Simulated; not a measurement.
## Run report: GdSF, single-point calculation (part 1 of 2)

GdSF (P4/nmm, 6 atoms in the cell), computed with DFT, r2SCAN, plane waves, PAW, spin-polarised.

The structure derives from an entry of the Crystallography Open Database. Figures and captions count atoms from 1; the log counts them from 0 in places.

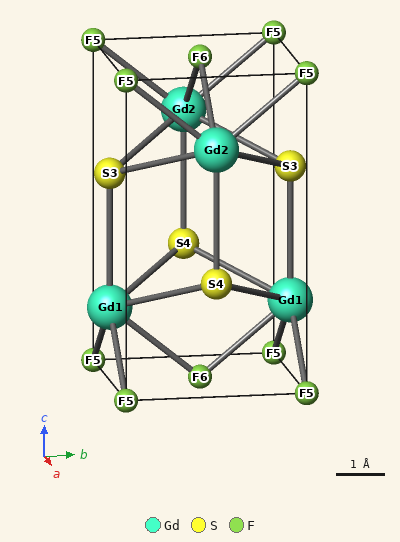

*The input geometry (ball-and-stick view of the cell of the calculation, seen slightly off an axis; atoms are numbered from 1 in the order of the input).*

### Input file
```yaml
crystal:
  lattice:
    - [3.835047594, 0.0, 0.0]
    - [0.0, 3.835047594, 0.0]
    - [0.0, 0.0, 6.8612339133]
  atoms:
    - { symbol: Gd, position: [0.5, 0.0, 0.2286341278], spin: 0.5 }
    - { symbol: Gd, position: [0.0, 0.5, 0.7713658722], spin: -2.0 }
    - { symbol: S, position: [0.5, 0.0, 0.6466153166], spin: 1.0 }
    - { symbol: S, position: [0.0, 0.5, 0.3533846834], spin: -1.0 }
    - { symbol: F, position: [0.0, 0.0, 0.0], spin: -1.0 }
    - { symbol: F, position: [0.5, 0.5, 0.0], spin: 4.0 }
basis:
  ecutwfc: 500
  ecutrho_ratio: 4
kpoints:
  mp_grid: { grid: [6, 6, 4] }
hamiltonian:
  xc: r2scan
scf:
  occupations: { method: gaussian, width: 0.05 }
output:
  forces: true
  stress: true
  write_density: true
  write_potential: true
  elf: true
  volumetric_format: npy
magnetization:
  spin_polarized: true
```

Run on 4 threads of Intel Xeon (Sapphire Rapids), 64 GiB of memory available, shared host.

Launch command:
```bash
dft run input.yaml --threads 4 --pin off --max-ram 8192MiB --backend cpu --events-out ev --progress --plain --runs-dir out
```

### The program's output
```
Warning: where an SCF of this run starts from atoms to list the orders of its open shells, Gd (site 0, from 0) starts with 6.64 μB on its 4f shell, in the place of the 0.50 μB that the deck gives it: an open f shell starts with all that it can hold by Hund's first rule. To start from spheres of the given moment, type scf.initial_density.shell_occupations: []
Warning: where an SCF of this run starts from atoms to list the orders of its open shells, Gd (site 1, from 0) starts with -6.64 μB on its 4f shell, in the place of the -2.00 μB that the deck gives it: an open f shell starts with all that it can hold by Hund's first rule. To start from spheres of the given moment, type scf.initial_density.shell_occupations: []
Warning: where an SCF of this run starts from atoms to list the orders of its open shells, F (site 5, from 0) starts with 1.00 μB on its 2p shell, in the place of the 4.00 μB that the deck gives it: its open shells can hold no more by Hund's first rule. To start from spheres of the given moment, type scf.initial_density.shell_occupations: []
Engine: dft, x86_64-unknown-linux-gnu
Pseudopotentials: kind: paw
Pseudopotential: Gd, paw, valence charge 18, recommended cutoff 500 eV (meta_gga), Gd.paw
Pseudopotential: S, paw, valence charge 6, recommended cutoff 500 eV (meta_gga), S.paw
Pseudopotential: F, paw, valence charge 7, recommended cutoff 500 eV (meta_gga), F.paw
Functional definition: r2SCAN
  parameter k0 = 0.174
  parameter k1 = 0.065
  parameter a1 = 4.9479
  exchange = r2scan_x(k0 = k0, k1 = k1, a1 = a1)
  correlation = r2scan_c
Crystal: 6 atoms, lattice volume = 100.912 Å³
Basis set: ecut = 500 eV, 2529 PW (Γ), exchange–correlation on 120×120×216 points (64 copies of the dense FFT grid, shifted against one another)
Bands: 43, of which v1, the nominal top of the filled ones, is band 31 counted from 1 (30 counted from 0)
Symmetry: 4 space group operations
Space group: Pmm2 (ITA 25), of the structure as read, at distance tolerance 4.7e-5 Å
Magnetic group: BNS 25.57 (UNI 155), of the structure as read, at distance tolerance 4.7e-5 Å
k-points: 48 of 144 (time reversal used)
Non-local potential: Gd, projectors of the file, l = 0: 3, l = 1: 2, l = 2: 2, l = 3: 3
Non-local potential: S, projectors of the file, l = 0: 2, l = 1: 2, l = 2: 2
Non-local potential: F, projectors of the file, l = 0: 2, l = 1: 2, l = 2: 1
PAW form: soft (Blöchl's): semilocal exchange-correlation on the pseudo side does not see the compensation charge
PAW frozen core: Gd, regenerated for the run's functional (the file was generated under x = pbe(κ = 0.804, μ = 0.2195149727645171), c = pbe(β = 0.06672455060314922))
PAW frozen core: S, regenerated for the run's functional (the file was generated under x = pbe(κ = 0.804, μ = 0.2195149727645171), c = pbe(β = 0.06672455060314922))
PAW frozen core: F, regenerated for the run's functional (the file was generated under x = pbe(κ = 0.804, μ = 0.2195149727645171), c = pbe(β = 0.06672455060314922))
PAW one-centre angular grid: Gd, 2702 points (default); XC on 224 Gauss nodes
PAW one-centre angular grid: S, 302 points (default); XC on 160 Gauss nodes
PAW one-centre angular grid: F, 302 points (default); XC on 160 Gauss nodes
Initial density: superposition of atomic densities (chi_scale 0.1, normalization cell, long waves kept (reshape's long-wave potential 0.88 eV rms))
Starting moments: Σ|m| = 9.5 μB on 6 of 6 sites
Initial wavefunctions: pseudopotential atomic-orbital guess
Functional: x = r2scan, c = r2scan; τ floored in thin density (d = 2e-4 eV/Å³)
SCF iter   1: F=—  HF=-22140.758618 eV  |F-HF|=—  |Δ(HF+E_count)|=         —  Δρ=1.56e-1 (↑1.56e-1 ↓1.56e-1)  dr2=1.47e2  dr2_τ=8.99e-1  dr2_m=8.45e-1  M=-0.000 μB ∫|m|=15.095 μB  β_m=0.30  ethr=3.10e-3  ⟨swp⟩=6.1  Hψ=16418  notcnv=0  defer=18
Mixer restart at iter 1: flushing history
preconditioner: auto → Kerker (q_TF=auto, 2.516 Å⁻¹)  [metal: Δε(μ)=0.009 eV  Ē_g=11.497 eV  σ=0.050 eV  W_gap=0.11  n_scr=36 (ndim 8)  ℏωp=28.2 eV  f_vac=0.000  D(μ)=1.99/eV (n_scr^D=16)]
spin=Collinear: Kerker preconditioning applied to the charge; magnetization (m = ρ↑ − ρ↓) channel mixes plain (no charge-response kernel on spin).
SCF iter   2: F=—  HF=-22137.115813 eV  |F-HF|=—  |Δ(HF+E_count)|=    3.64e0  Δρ=5.50e-2 (↑5.50e-2 ↓5.50e-2)  dr2=3.59e1  dr2_τ=2.53e-1  dr2_m=8.99e-1  M=0.000 μB ∫|m|=14.489 μB  β_m=0.30  ethr=3.10e-3  ⟨swp⟩=4.0  Hψ=10780  notcnv=0  defer=454  κ⁻¹=1.0e0(r=1)
SCF iter   3: F=—  HF=-22134.491827 eV  |F-HF|=—  |Δ(HF+E_count)|=    2.62e0  Δρ=3.92e-2 (↑3.92e-2 ↓3.92e-2)  dr2=1.47e1  dr2_τ=4.30e-2  dr2_m=7.19e-1  M=0.000 μB ∫|m|=14.301 μB  β_m=0.30  ethr=3.10e-3  ⟨swp⟩=3.6  Hψ=9162  notcnv=0  defer=423  κ⁻¹=2.2e-2(r=2)
SCF iter   4: F=—  HF=-22137.111345 eV  |F-HF|=—  |Δ(HF+E_count)|=    2.62e0  Δρ=2.72e-2 (↑2.72e-2 ↓2.72e-2)  dr2=5.59e0  dr2_τ=3.80e-2  dr2_m=2.18e-1  M=0.000 μB ∫|m|=14.193 μB  β_m=0.30  ethr=3.10e-3  ⟨swp⟩=3.6  Hψ=8958  notcnv=0  defer=421  κ⁻¹=1.1e-2(r=3)
SCF iter   5: F=—  HF=-22136.510804 eV  |F-HF|=—  |Δ(HF+E_count)|=   6.01e-1  Δρ=1.87e-2 (↑1.87e-2 ↓1.87e-2)  dr2=1.26e0  dr2_τ=1.25e-2  dr2_m=8.94e-2  M=0.000 μB ∫|m|=14.096 μB  β_m=0.30  ethr=3.10e-3  ⟨swp⟩=3.9  Hψ=9260  notcnv=0  defer=435  κ⁻¹=1.3e-3(r=4)
SCF iter   6: F=—  HF=-22137.225800 eV  |F-HF|=—  |Δ(HF+E_count)|=   7.15e-1  Δρ=1.11e-2 (↑1.11e-2 ↓1.11e-2)  dr2=5.40e-1  dr2_τ=4.77e-3  dr2_m=3.73e-2  M=0.000 μB ∫|m|=14.128 μB  β_m=0.30  ethr=2.03e-3  ⟨swp⟩=2.8  Hψ=6738  notcnv=0  defer=425  κ⁻¹=5.7e-4(r=5)
SCF iter   7: F=—  HF=-22137.568158 eV  |F-HF|=—  |Δ(HF+E_count)|=         —  Δρ=5.83e-3 (↑5.83e-3 ↓5.83e-3)  dr2=8.73e-2  dr2_τ=1.42e-3  dr2_m=1.46e-2  M=0.000 μB ∫|m|=14.206 μB  β_m=0.30  ethr=8.71e-4  ⟨swp⟩=4.4  Hψ=8406  notcnv=0  defer=425
Mixer restart at iter 7: flushing history
SCF iter   8: F=—  HF=-22137.597536 eV  |F-HF|=—  |Δ(HF+E_count)|=   2.94e-2  Δρ=4.54e-3 (↑4.54e-3 ↓4.53e-3)  dr2=6.24e-2  dr2_τ=6.14e-4  dr2_m=6.95e-3  M=0.000 μB ∫|m|=14.205 μB  β_m=0.30  ethr=1.41e-4  ⟨swp⟩=3.5  Hψ=8271  notcnv=0  defer=446  κ⁻¹=1.0e0(r=1)
SCF iter   9: F=—  HF=-22137.652593 eV  |F-HF|=—  |Δ(HF+E_count)|=   5.51e-2  Δρ=2.58e-3 (↑2.58e-3 ↓2.58e-3)  dr2=2.53e-2  dr2_τ=1.71e-4  dr2_m=8.78e-4  M=0.000 μB ∫|m|=14.198 μB  β_m=0.30  ethr=1.01e-4  ⟨swp⟩=3.0  Hψ=8117  notcnv=0  defer=446  κ⁻¹=4.8e-2(r=2)
SCF iter  10: F=—  HF=-22137.659396 eV  |F-HF|=—  |Δ(HF+E_count)|=   6.80e-3  Δρ=7.13e-4 (↑7.13e-4 ↓7.13e-4)  dr2=2.61e-3  dr2_τ=1.95e-5  dr2_m=6.75e-5  M=0.000 μB ∫|m|=14.193 μB  β_m=0.30  ethr=4.08e-5  ⟨swp⟩=2.1  Hψ=7728  notcnv=0  defer=446  κ⁻¹=3.0e-3(r=3)
SCF iter  11: F=—  HF=-22137.660112 eV  |F-HF|=—  |Δ(HF+E_count)|=   7.16e-4  Δρ=4.64e-4 (↑4.64e-4 ↓4.64e-4)  dr2=1.57e-3  dr2_τ=1.20e-5  dr2_m=1.90e-5  M=0.000 μB ∫|m|=14.193 μB  β_m=0.30  ethr=4.22e-6  ⟨swp⟩=2.0  Hψ=5586  notcnv=0  defer=447  κ⁻¹=1.9e-3(r=4)
SCF iter  12: F=—  HF=-22137.661466 eV  |F-HF|=—  |Δ(HF+E_count)|=   1.35e-3  Δρ=2.86e-4 (↑2.86e-4 ↓2.86e-4)  dr2=6.51e-4  dr2_τ=4.45e-6  dr2_m=1.67e-5  M=0.000 μB ∫|m|=14.192 μB  β_m=0.30  ethr=2.53e-6  ⟨swp⟩=2.0  Hψ=7802  notcnv=0  defer=454  κ⁻¹=2.8e-4(r=5)
SCF iter  13: F=—  HF=-22137.661302 eV  |F-HF|=—  |Δ(HF+E_count)|=   1.64e-4  Δρ=2.07e-4 (↑2.07e-4 ↓2.07e-4)  dr2=3.62e-4  dr2_τ=1.77e-6  dr2_m=1.10e-5  M=0.000 μB ∫|m|=14.193 μB  β_m=0.30  ethr=1.05e-6  ⟨swp⟩=1.0  Hψ=4130  notcnv=0  defer=454  κ⁻¹=2.4e-4(r=6)
SCF iter  14: F=—  HF=-22137.661224 eV  |F-HF|=—  |Δ(HF+E_count)|=   7.86e-5  Δρ=1.55e-4 (↑1.55e-4 ↓1.55e-4)  dr2=5.58e-5  dr2_τ=6.99e-7  dr2_m=1.50e-6  M=0.000 μB ∫|m|=14.194 μB  β_m=0.30  ethr=5.84e-7  ⟨swp⟩=2.0  Hψ=7796  notcnv=0  defer=452  κ⁻¹=6.0e-5(r=7)
SCF iter  15: F=—  HF=-22137.661223 eV  |F-HF|=—  |Δ(HF+E_count)|=   8.78e-7  Δρ=7.53e-5 (↑7.53e-5 ↓7.53e-5)  dr2=1.42e-5  dr2_τ=2.05e-7  dr2_m=8.47e-7  M=0.000 μB ∫|m|=14.194 μB  β_m=0.30  ethr=8.99e-8  ⟨swp⟩=2.0  Hψ=7016  notcnv=0  defer=454  κ⁻¹=1.5e-5(r=8)
SCF iter  16: F=—  HF=-22137.661223 eV  |F-HF|=—  |Δ(HF+E_count)|=   4.41e-7  Δρ=4.36e-5 (↑4.35e-5 ↓4.36e-5)  dr2=4.31e-6  dr2_τ=5.60e-8  dr2_m=2.98e-7  M=0.000 μB ∫|m|=14.194 μB  β_m=0.30  ethr=2.29e-8  ⟨swp⟩=2.0  Hψ=6590  notcnv=0  defer=454  κ⁻¹=1.4e-5(r=8)
SCF iter  17: F=—  HF=-22137.661226 eV  |F-HF|=—  |Δ(HF+E_count)|=   2.71e-6  Δρ=1.72e-5 (↑1.72e-5 ↓1.71e-5)  dr2=7.86e-7  dr2_τ=8.11e-9  dr2_m=8.28e-8  M=0.000 μB ∫|m|=14.194 μB  β_m=0.30  ethr=6.95e-9  ⟨swp⟩=2.1  Hψ=6643  notcnv=0  defer=454  κ⁻¹=4.6e-6(r=8)
SCF iter  18: F=—  HF=-22137.661226 eV  |F-HF|=—  |Δ(HF+E_count)|=   1.70e-9  Δρ=8.26e-6 (↑8.26e-6 ↓8.25e-6)  dr2=2.04e-7  dr2_τ=3.35e-9  dr2_m=2.43e-8  M=0.000 μB ∫|m|=14.194 μB  β_m=0.30  ethr=1.27e-9  ⟨swp⟩=2.4  Hψ=6534  notcnv=0  defer=454  κ⁻¹=3.4e-5(r=8)
SCF iter  19: F=-22137.661226 eV  HF=-22137.661226 eV  |F-HF|=7.85e-9  |Δ(HF+E_count)|=   1.65e-8  Δρ=4.97e-6 (↑4.97e-6 ↓4.97e-6)  dr2=5.13e-8  dr2_τ=8.76e-10  dr2_m=3.96e-9  M=0.000 μB ∫|m|=14.194 μB  ethr=1.61e-10  ⟨swp⟩=19.3  Hψ=36073  notcnv=0
SCF 1 converged in 19 iterations: F = -22137.661226 eV  dr2 = 5.13e-8
  greatest PAW one-centre occupation: 0.992 electrons in one spin orbital (limit 2), on the Gd atom at site 0 (counted from 0), in its partial waves of l = 3
```

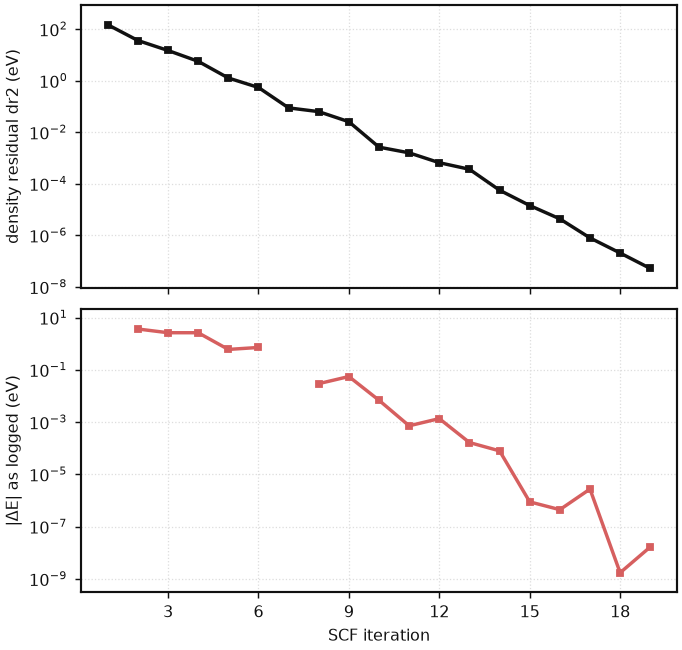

*Convergence of the self-consistent field: density residual dr2 and size of the energy change against the SCF iteration.*

The residual falls at every step.

```
this state was not tested for a lower state beside it, because the mixer in use, unlike msr1, does not test its closes by its own steps (another_mixer; see scf.mixing.algorithm and scf.lower_state_search)
SCF converged after 19 iterations
Magnetization: 0.0000 μB (31.0000 up, 31.0000 down)
Absolute magnetization: 14.1948 μB (∫|ρ↑−ρ↓|, with the PAW one-centre terms)
Spin contamination: 7.0260 ħ² per cell (⟨S²⟩ above its minimum at these occupations)
Per-site moments (μB) at R_I (Å): [(6.920048949565906, 1.021947881449605), (-6.920048963145492, 1.021947881449605), (0.019973977038501137, 1.1730119844550844), (-0.019973935317475117, 1.1730119844550844), (1.957971556806367e-6, 1.021947881449605), (-1.9416133622823645e-6, 1.021947881449605)]
Free energy (F): -22137.661226 eV
Harris-Foulkes:  -22137.661226 eV  (|F-HF|=7.85e-9)
Internal energy: -22137.661226 eV  (E = F + TS)
E sigma→0 (E₀):  -22137.661226 eV
Fermi energy:    11.623352 eV
--- Per-component energies (eV) ---
  E_band       = -61.305580
  E_kinetic    = 1437.428348
  E_local      = -5601.536010  (includes V_loc(G=0)·N_el)
  E_nonlocal   = 773.582140
  E_hartree    = 2303.100863
  E_xc         = -798.263188
  E_vxc        = -992.432413  (∫ρ·V_xc dr)
  E_paw        = -14562.081278  (= ΣΔE_a)
  E_vpaw       = -339.954154  (= ΣTr[D̂ρ^β])
  E_aug_tail   = 0.002123  (compensation charges beyond the density's cutoff)
  E_vtau       = 55.400130  (kinetic-family band-sum trace: ∫τ·v_τ [+ j·A + Jᵃ·Aᵃ] dr)
  E_ewald      = -5690.290557
  E_core_change = 0.396334  (= ΣΔE_core)
  E_smearing   = -0.000000  (= −TS)
  E_closure    = 0.000000  (closes the sum)
  Σ components = -22137.661226   (vs F -22137.661226, Δ=0.00e0)
--- Forces (eV/Å), atoms counted from 1 ---
  atom   1  Gd    -0.00000000     0.00000000     0.00400716
  atom   2  Gd     0.00000000     0.00000000    -0.00400720
  atom   3  S      0.00000000     0.00000000    -0.00310429
  atom   4  S     -0.00000000     0.00000000     0.00310393
  atom   5  F     -0.00000000     0.00000000    -0.00000141
  atom   6  F      0.00000000     0.00000000     0.00000107
  max |Σ_I F_I| component: 7.36e-7 eV/Å
--- Stress (GPa, compression-positive) ---
        0.038415       0.000000      -0.000000
        0.000000       0.038422       0.000000
       -0.000000       0.000000      -0.007260
  P = ⅓ Tr σ = 0.0232 GPa (0.232 kbar)
--- Band table (eV; the first three rows and the last of 96) ---
  k-point 0 ↑: bands = ["-35.1569", "-31.5077", "-14.9474", "-14.1084", "-11.7919", "-11.7919", "-11.6228", "-9.2261", "-9.2261", "-9.1508", "-1.5556", "-0.7771", "4.3609", "4.3609", "4.7116", "4.7877", "5.8741", "5.8741", "6.4754", "6.4754", "6.4796", "6.5540", "6.5565", "6.6212", "6.6212", "7.9271", "9.1876", "9.1876", "10.5784", "10.7464", "10.7464", "12.4994", "13.4572", "13.5706", "13.6190", "13.6610", "13.6610", "13.7849", "13.7849", "14.7067", "14.8486", "15.1670", "16.0426"]
  k-point 1 ↑: bands = ["-35.1569", "-31.5077", "-14.9465", "-14.1084", "-11.7919", "-11.7919", "-11.6295", "-9.2263", "-9.2263", "-9.1407", "-1.6134", "-0.7052", "4.3633", "4.3633", "4.6619", "4.7855", "5.8645", "5.8645", "6.4796", "6.4810", "6.4811", "6.5266", "6.5520", "6.6151", "6.6151", "8.0841", "9.2305", "9.2305", "10.2147", "10.7135", "10.7135", "12.6786", "13.3903", "13.5677", "13.6108", "13.6636", "13.6636", "13.7815", "13.7815", "14.5031", "14.8812", "15.4034", "16.0009"]
```

The run behind this (6 atoms in its input) took 38 s (wall time) on 4 threads of Intel Xeon Platinum 8488C (Sapphire Rapids). The machine was shared, so the time is rough. The program was a development build.
